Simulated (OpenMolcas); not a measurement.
**Multiconfigurational calculation for Cu³⁺**

Cu³⁺, among 6 point charges of −2.2 e at 1.98 Å, octahedron (Oh), whose field is part of the energies. Computed at this level: state-averaged CASSCF, active space 8 electrons in the shell 3d, basis ANO-RCC-VDZP, DKH2 scalar Hamiltonian, spin-orbit coupling by RASSI with atomic mean-field integrals (OpenMolcas).

## Summary

| quantity | value |
| --- | --- |
| outcome | converged |
| energy of the lowest spin-free term | −1661.51663 hartree |
| energy of the lowest spin-orbit level | −1661.51892 hartree |
| largest spread among components of a term | 0.0 cm⁻¹ |
| hardware | 1 thread of Arm Neoverse V2, 24 GiB of memory available, shared host |
| wall time | 4.3 s |

## Remarks

Without dynamic correlation the splittings between terms come out too large, often by 20 to 50 %. Limits: point charges lack covalency, field too small at true ligand charges.

## Input
```
&GATEWAY
Coord
1

Cu 0.0 0.0 0.0
Basis=ANO-RCC-VDZP
Group=XYZ
NoMove
AngMom=0.0 0.0 0.0
AMFI
XField
3 Angstrom 0
1.980000 0.000000 0.000000 -2.200000
0.000000 1.980000 0.000000 -2.200000
0.000000 0.000000 1.980000 -2.200000
&SEWARD
&RASSCF
FileOrb=start.orb
Symmetry=1
Spin=3
nActEl=8 0 0
Inactive=3 6
Ras2=5 0
CIRoot=10 10 1
SDav=10
CIMx=300
Iter=120 100
PrWF=0.3
OrbListing=Nothing
MaxOrb=0
>>> COPY $Project.JobIph JOB001
&RASSCF
FileOrb=start.orb
Symmetry=1
Spin=1
nActEl=8 0 0
Inactive=3 6
Ras2=5 0
CIRoot=15 15 1
SDav=15
CIMx=300
Iter=120 100
PrWF=0.3
OrbListing=Nothing
MaxOrb=0
>>> COPY $Project.JobIph JOB002
&RASSI
NrOfJobIphs=2 10 15
1 2 3 4 5 6 7 8 9 10
1 2 3 4 5 6 7 8 9 10 11 12 13 14 15
IphNames
JOB001
JOB002
EJob
SpinOrbit
DIPRint=1.0
SOCoupling=1000.0
Subsets=2
Property=9
'ANGMOM' 1 'ANGMOM' 2 'ANGMOM' 3 'MLTPL  1' 1 'MLTPL  1' 2 'MLTPL  1' 3
'AMFI' 1 'AMFI' 2 'AMFI' 3
SOProperty=3
'ANGMOM' 1 'ANGMOM' 2 'ANGMOM' 3
```

The file start.orb holds starting orbitals from an earlier step. A driver script formed the levels outside the program, from RASSI's spin-orbit matrix and the active-space energies, averaged over the components of each term or state.

Command:
```bash
OMP_NUM_THREADS=1 MOLCAS_MEM=1689 MOLCAS_PROJECT=a pymolcas a.inp > a.log  # once for each step of the input, in one work folder
```

## The program's output (extracts)
```
--- SEWARD ---
Basis set label: CU.ANO-RCC...5S4P2D1F.

      Electronic valence basis set:
      ------------------
      Associated Effective Charge  29.000000 au
      Associated Actual Charge     29.000000 au
      Nuclear Model: Point charge

      Shell  nPrim  nBasis  Cartesian Spherical Contaminant
         s      21       5        X
         p      15       4        X
         d      10       2                 X
         f       6       1                 X
                  Relativistic Douglas-Kroll-Hess integrals:
                    - DKH order of Hamiltonian: 2
                    - DKH order of Properties : 0
                  Atomic mean-field integrals
--- RASSCF ---
Wave function specifications:
      -----------------------------

      Number of closed shell electrons          18
      Number of electrons in active shells       8
      Max number of holes in RAS1 space          0
      Max nr of electrons in RAS3 space          0
      Number of inactive orbitals                9
      Number of active orbitals                  5
      Number of secondary orbitals              20
      Spin quantum number                      1.0
      State symmetry                             1
Orbital specifications:
      -----------------------

      Symmetry species                           1   2
                                                ag  au
      Frozen orbitals                            0   0
      Inactive orbitals                          3   6
      Active orbitals                            5   0
      RAS1 orbitals                              0   0
      RAS2 orbitals                              5   0
      RAS3 orbitals                              0   0
      Secondary orbitals                         7  13
      Deleted orbitals                           0   0
      Number of basis functions                 15  19
      Number of CSFs                            10
      Number of root(s) required                10
      Iter CI   SX   CI       RASSCF       Energy    max ROT     max BLB   max BLB  Level Ln srch  Step   QN
          iter iter root      energy       change     param      element    value   shift minimum  type update
 Nr of preliminary CI iterations:   1
      Total energies have been shifted. Add                -1000.00 au
        1   1    6    0  -661.05800805    0.00E+00  -1.51E-01*   8  15 1  7.80E-01*  0.00   0.00    SX    NO
        2   1    6    0  -661.36010031   -3.02E-01* -7.46E-02    6  12 2  4.84E-01*  0.28   0.00    SX    NO
        3   1    6    0  -661.42746885   -6.74E-02* -5.37E-02    5  11 2 -2.42E-01*  0.00   0.00    SX    NO
        4   1    6    0  -661.44360362   -1.61E-02*  4.14E-02    4  10 2  1.93E-01*  0.17   0.00    SX    NO
        5   1    5    0  -661.45523427   -1.16E-02* -1.62E-02    4  10 2 -1.43E-01*  0.00   0.58    LS   YES
        6   1    5    0  -661.46890992   -1.37E-02* -1.39E-03    4  10 2 -1.11E-02*  0.05   1.08    QN   YES
        7   1    4    0  -661.46898592   -7.60E-05* -6.18E-05    6  13 1  2.72E-04*  0.05   1.01    QN   YES
        8   1    3    0  -661.46898598   -6.34E-08* -1.75E-05    8  15 1  4.97E-05   0.05   1.28    QN   YES
        9   1    3    0  -661.46898599   -3.87E-09   1.68E-07    6  12 2  2.89E-06   0.05   1.01    QN   YES
      Convergence after  9 iterations
       10   1    3    0  -661.46898599   -3.41E-12   1.68E-07    6  12 2  3.31E-07   0.05   1.01    QN   YES
      Natural orbitals and occupation numbers for root  1
      sym 1:   2.000000   2.000000   1.000000   2.000000   1.000000
      Natural orbitals and occupation numbers for root  2
      sym 1:   1.078114   2.000000   1.078114   1.921886   1.921886
      Natural orbitals and occupation numbers for root  3
      sym 1:   2.000000   1.782998   1.782998   1.217002   1.217002
::    RASSCF root number  1 Total energy:  -1661.51662758
::    RASSCF root number  2 Total energy:  -1661.50202292
::    RASSCF root number  3 Total energy:  -1661.50202292
::    RASSCF root number  4 Total energy:  -1661.50202292
::    RASSCF root number  5 Total energy:  -1661.49054351
::    RASSCF root number  6 Total energy:  -1661.49054351
::    RASSCF root number  7 Total energy:  -1661.49054351
::    RASSCF root number  8 Total energy:  -1661.39851100
::    RASSCF root number  9 Total energy:  -1661.39851100
::    RASSCF root number 10 Total energy:  -1661.39851100
--- RASSCF ---
Wave function specifications:
      -----------------------------

      Number of closed shell electrons          18
      Number of electrons in active shells       8
      Max number of holes in RAS1 space          0
      Max nr of electrons in RAS3 space          0
      Number of inactive orbitals                9
      Number of active orbitals                  5
      Number of secondary orbitals              20
      Spin quantum number                      0.0
      State symmetry                             1
Orbital specifications:
      -----------------------

      Symmetry species                           1   2
                                                ag  au
      Frozen orbitals                            0   0
      Inactive orbitals                          3   6
      Active orbitals                            5   0
      RAS1 orbitals                              0   0
      RAS2 orbitals                              5   0
      RAS3 orbitals                              0   0
      Secondary orbitals                         7  13
      Deleted orbitals                           0   0
      Number of basis functions                 15  19
      Number of CSFs                            15
      Number of root(s) required                15
      Iter CI   SX   CI       RASSCF       Energy    max ROT     max BLB   max BLB  Level Ln srch  Step   QN
          iter iter root      energy       change     param      element    value   shift minimum  type update
 Nr of preliminary CI iterations:   1
      Total energies have been shifted. Add                -1000.00 au
        1   1    3    0  -661.37232719    0.00E+00  -3.20E-03    8  15 1 -1.30E-02*  0.05   0.00    SX    NO
        2   1    5    0  -661.37241029   -8.31E-05* -1.96E-03    6  10 2 -1.08E-02*  0.04   0.00    SX    NO
        3   1    5    0  -661.37243061   -2.03E-05* -1.71E-03    6  10 2  7.22E-03*  0.05   0.00    SX    NO
        4   1    5    0  -661.37244373   -1.31E-05* -1.38E-03    6  10 2 -6.15E-03*  0.04   0.00    SX    NO
        5   1    5    0  -661.37245231   -8.58E-06*  6.22E-04    6  10 2  5.01E-03*  0.05   0.55    LS   YES
        6   1    3    0  -661.37247003   -1.77E-05*  3.67E-06    8  15 1 -2.06E-05   0.05   1.00    QN   YES
        7   1    3    0  -661.37247003   -4.82E-10   3.74E-07    6  10 2 -3.97E-06   0.05   1.11    QN   YES
      Convergence after  7 iterations
        8   1    3    0  -661.37247003   -5.23E-12   3.74E-07    6  10 2 -1.88E-07   0.05   1.11    QN   YES
      Natural orbitals and occupation numbers for root  1
      sym 1:   1.934811   1.720734   1.209529   1.925397   1.209529
      Natural orbitals and occupation numbers for root  2
      sym 1:   1.785817   1.795231   1.209529   1.999894   1.209529
      Natural orbitals and occupation numbers for root  3
      sym 1:   1.877032   1.384028   1.585768   1.442080   1.711091
::    RASSCF root number  1 Total energy:  -1661.42394452
::    RASSCF root number  2 Total energy:  -1661.42394452
::    RASSCF root number  3 Total energy:  -1661.41403900
::    RASSCF root number  4 Total energy:  -1661.41403900
::    RASSCF root number  5 Total energy:  -1661.41403900
::    RASSCF root number  6 Total energy:  -1661.37531913
::    RASSCF root number  7 Total energy:  -1661.37223024
::    RASSCF root number  8 Total energy:  -1661.37223024
::    RASSCF root number  9 Total energy:  -1661.37223024
::    RASSCF root number 10 Total energy:  -1661.36710583
::    RASSCF root number 11 Total energy:  -1661.36710583
::    RASSCF root number 12 Total energy:  -1661.36392158
::    RASSCF root number 13 Total energy:  -1661.36392158
::    RASSCF root number 14 Total energy:  -1661.36392158
::    RASSCF root number 15 Total energy:  -1661.17905811
--- RASSI ---
SPIN-FREE ENERGIES:
  (Shifted by EMIN (a.u.) =      -1661.5166275849)

 SF State       Relative EMIN(au)   Rel lowest level(eV)    D:o, cm**(-1)      L_eff

     1             0.0000000000        0.0000000000              0.0000         3.0
     2             0.0146046642        0.3974131583           3205.3533         3.0
     3             0.0146046642        0.3974131583           3205.3533         3.0
     4             0.0146046642        0.3974131583           3205.3533         3.0
     5             0.0260840753        0.7097838467           5724.7928         3.0
     6             0.0260840753        0.7097838467           5724.7928         3.0
     7             0.0260840753        0.7097838467           5724.7928         3.0
    11             0.0926830642        2.5220346590          20341.5814         2.2
    12             0.0926830642        2.5220346590          20341.5814         2.2
    13             0.1025885872        2.7915776714          22515.5924         2.0
    14             0.1025885872        2.7915776714          22515.5924         2.0
    15             0.1025885872        2.7915776714          22515.5924         2.0
    10             0.1181165873        3.2141160778          25923.5944         1.0
     8             0.1181165873        3.2141160778          25923.5944         1.0
     9             0.1181165873        3.2141160778          25923.5944         1.0
    16             0.1413084502        3.8451988192          31013.6200         4.0
    17             0.1443973496        3.9292520542          31691.5551         4.0
    18             0.1443973496        3.9292520542          31691.5551         4.0
    19             0.1443973496        3.9292520542          31691.5551         4.0
    20             0.1495217530        4.0686941722          32816.2316         3.9
    21             0.1495217530        4.0686941722          32816.2316         3.9
    22             0.1527060023        4.1553420109          33515.0936         4.0
    23             0.1527060023        4.1553420109          33515.0936         4.0
    24             0.1527060023        4.1553420109          33515.0936         4.0
    25             0.3375694715        9.1857332740          74087.9353         0.1
     Dipole printing threshold changed to   1.00000000E+00
Eigenvalues of complex Hamiltonian:
   -----------------------------------
  (Shifted by EMIN (a.u.) =      -1661.5166275849)

 SO State       Relative EMIN(au)   Rel lowest level(eV)    D:o, cm**(-1)     J-value

     1            -0.0022929324        0.0000000000              0.0000         3.1
     2            -0.0022929324        0.0000000000              0.0000         2.9
     3            -0.0022929324        0.0000000000              0.0000         2.8
     4             0.0105501589        0.3494783196           2818.7327         3.0
     5             0.0105501589        0.3494783196           2818.7327         3.2
     6             0.0118483686        0.3848044056           3103.6568         3.4
     7             0.0118483686        0.3848044056           3103.6568         2.0
     8             0.0118483686        0.3848044056           3103.6568         3.4
     9             0.0163285582        0.5067165754           4086.9448         2.3
    10             0.0163285582        0.5067165754           4086.9448         2.3
    11             0.0163285582        0.5067165754           4086.9448         2.3
    12             0.0167331448        0.5177259369           4175.7413         2.4
    13             0.0195198978        0.5935573479           4787.3629         3.2
    14             0.0244278984        0.7271108504           5864.5445         2.7
    15             0.0244278984        0.7271108504           5864.5445         2.6
    16             0.0244278984        0.7271108504           5864.5445         2.6
    17             0.0302735990        0.8861804658           7147.5275         1.8
    18             0.0302735990        0.8861804658           7147.5275         2.1
    19             0.0302735990        0.8861804658           7147.5275         2.1
    20             0.0313728157        0.9160916749           7388.7777         1.4
    21             0.0313728157        0.9160916749           7388.7777         2.0
    22             0.0920541974        2.5673161904          20706.8015         1.9
    23             0.0920541974        2.5673161904          20706.8015         1.4
    24             0.1004713884        2.7963596271          22554.1614         1.8
    25             0.1004713884        2.7963596271          22554.1614         1.2
    26             0.1004713884        2.7963596271          22554.1614         1.7
    27             0.1173056384        3.2544429071          26248.8523         1.1
    28             0.1173056384        3.2544429071          26248.8523         2.0
    29             0.1185928436        3.2894695427          26531.3611         1.8
    30             0.1185928436        3.2894695427          26531.3611         1.1
    31             0.1185928436        3.2894695427          26531.3611         1.8
    32             0.1202565262        3.3347406530          26896.4973         0.6
    33             0.1202565262        3.3347406530          26896.4973         0.6
    34             0.1202565262        3.3347406530          26896.4973         1.0
    35             0.1218787752        3.3788842978          27252.5398         0.0
    36             0.1414678397        3.9119298972          31551.8425         3.2
    37             0.1445414025        3.9955658020          32226.4115         1.6
    38             0.1445414025        3.9955658020          32226.4115         3.8
    39             0.1445414025        3.9955658020          32226.4115         3.8
    40             0.1497273335        4.1366821744          33364.5918         2.8
    41             0.1497273335        4.1366821744          33364.5918         3.4
Weights of the five most important spin-orbit-free states for each spin-orbit state.

 SO State  Total energy (au)           Spin-free states, spin, and weights
 -------------------------------------------------------------------------------------------------------
    1        -0.002293       1 1.0  0.8869    4 1.0  0.0490    3 1.0  0.0353    2 1.0  0.0257    5 1.0  0.0009
    2        -0.002293       1 1.0  0.8869    4 1.0  0.0464    2 1.0  0.0328    3 1.0  0.0308    5 1.0  0.0011
    3        -0.002293       1 1.0  0.8869    2 1.0  0.0514    3 1.0  0.0439    4 1.0  0.0146    7 1.0  0.0011
    4         0.010550       4 1.0  0.4443    3 1.0  0.2437    2 1.0  0.1832    6 1.0  0.0580    5 1.0  0.0440
    5         0.010550       2 1.0  0.3976    3 1.0  0.3372    4 1.0  0.1365    7 1.0  0.0597    5 1.0  0.0407
    6         0.011848       4 1.0  0.4306    2 1.0  0.4016    6 1.0  0.0588    5 1.0  0.0482    3 1.0  0.0368
    7         0.011848       4 1.0  0.4354    3 1.0  0.3971    7 1.0  0.0622    5 1.0  0.0612    2 1.0  0.0365
    8         0.011848       3 1.0  0.4351    2 1.0  0.4309    6 1.0  0.0646    7 1.0  0.0448    5 1.0  0.0208
    9         0.016329       3 1.0  0.3992    4 1.0  0.3752    1 1.0  0.1091    5 1.0  0.0398    2 1.0  0.0362
   10         0.016329       2 1.0  0.3867    4 1.0  0.2710    3 1.0  0.1527    1 1.0  0.1091    6 1.0  0.0349
   11         0.016329       2 1.0  0.3876    3 1.0  0.2586    4 1.0  0.1643    1 1.0  0.1091    6 1.0  0.0345
   12         0.016733       4 1.0  0.3333    2 1.0  0.3333    3 1.0  0.3333    1 1.0  0.0000    5 1.0  0.0000
```

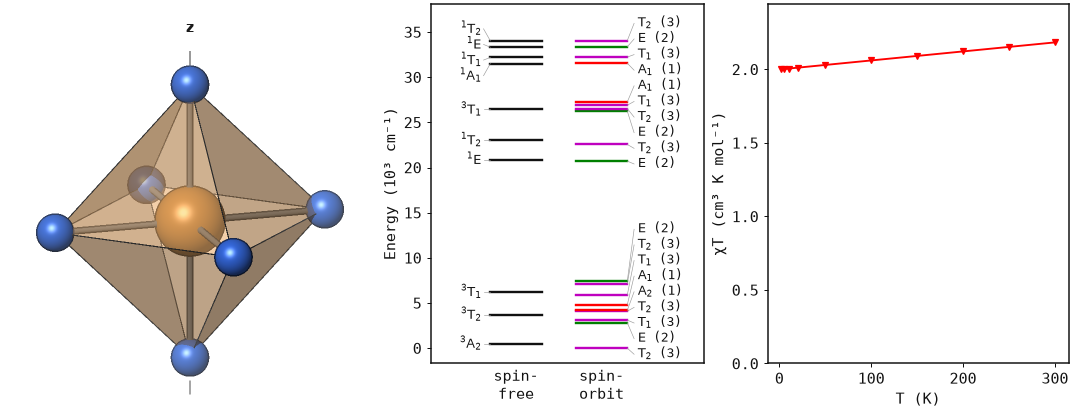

Fig. 1: Cu³⁺ (3d⁸) among 6 point charges of −2.2 e at 1.98 Å, arranged as: octahedron (Oh), with its levels and susceptibility. Labels give the representation in O, Td, D4 or D3 as the site allows (double group for half-integer spin) where it could be assigned and, in brackets, the degeneracy; spin-free states, where drawn, share the zero of the spin-orbit levels. Powder susceptibility by Van Vleck's formula. The ground level is T₂, 3-fold degenerate, 100 % from states of spin multiplicity 3. The next level lies at 2,820 cm⁻¹ (E). The lowest spin-free state is ³A₂, from the free-ion F term; of the same spin there follow at 3,210 cm⁻¹ (³T₂), 5,720 cm⁻¹ (³T₁) and 25,900 cm⁻¹ (³T₁) above it. A ligand-field fit to the spin-free states gives |10Dq| = 3,040 cm⁻¹, B = 1,460 and C = 5,420 cm⁻¹ (rms misfit 90 cm⁻¹). χT is 2.00 cm³ K mol⁻¹ at 2 K and 2.18 at 300 K, an effective moment of 4.18 μB.
